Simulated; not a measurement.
The system is GaAs (F-43m), space group F-43m.

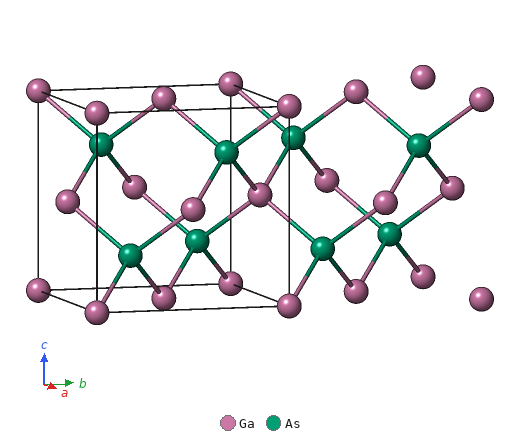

The structure (gallium pink, arsenic teal). Bonds to atoms that aren't drawn are left out. 1×2×1 conventional cells are drawn. Some periodic images of atoms are drawn too.

The structure is cubic, space group F-43m (No. 216). The conventional cell has a = 5.745 Å, b = 5.745 Å, c = 5.745 Å, α = 90.00°, β = 90.00°, γ = 90.00°. Nearest to Ga lie 4 As at 2.49 Å. As has 4 Ga at 2.49 Å nearest. Farther neighbours are not listed.

```yaml
crystal:
  lattice:
    - [0.00000, 2.87254, 2.87254]
    - [2.87254, 0.00000, 2.87254]
    - [2.87254, 2.87254, 0.00000]
  atoms:
    - { symbol: Ga, position: [0.00000, 0.00000, 0.00000] }
    - { symbol: As, position: [0.25000, 0.25000, 0.25000] }
```

Computed with an electronic-structure code: DFT PBE, scalar-relativistic, plane waves, PAW. Settings: cutoff 420 eV, 10×10×10 k-mesh, Gaussian occupations, smearing width 0.02 eV, PAW set soft 2.

Without the LO-TO term. Patterns of degenerate modes are one choice out of their space.

Question: Give the vibrational modes at Γ at this level of theory.

2 atoms give 6 modes, of which three are translations at zero and 3 are optical. In the optical mode the centre of mass rests, so Ga takes the share M(As)/(M(Ga) + M(As)) = 52 % of the kinetic energy. The highest mode in this list at Γ, 252.0 cm⁻¹, has its largest share on Ga (52 % of the kinetic energy).

Without the LO-TO term. Modes at Γ, with each element's share of the kinetic energy:

```csv
mode,frequency (cm⁻¹),symmetry,Ga %,As %
1,0.0,acoustic,48,52
2,0.0,acoustic,48,52
3,0.0,acoustic,48,52
4,252.0,T2,52,48
5,252.0,T2,52,48
6,252.0,T2,52,48
```

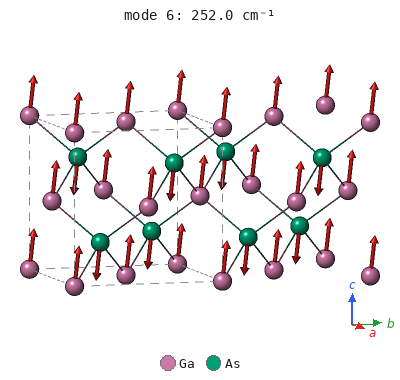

Displacement patterns of mode 6 at Γ; arrows are exaggerated.

Measured cost: 2.9 s on 4 threads of AMD EPYC 9B45 (Zen 5), shared host (DFPT phonons, PBE, GaAs, 2 atoms, k-mesh 10×10×10, cutoff 420 eV).

[Logs are printed without paths, hosts, clocks, repeated set-up lines and the standing remarks that a program may print on its own settings, such as how far it seeks lower states.]

[Hosts, paths, dates, database ids (printed as entryN), source tags and the programs' standing remarks are cut or masked in the printed files.]
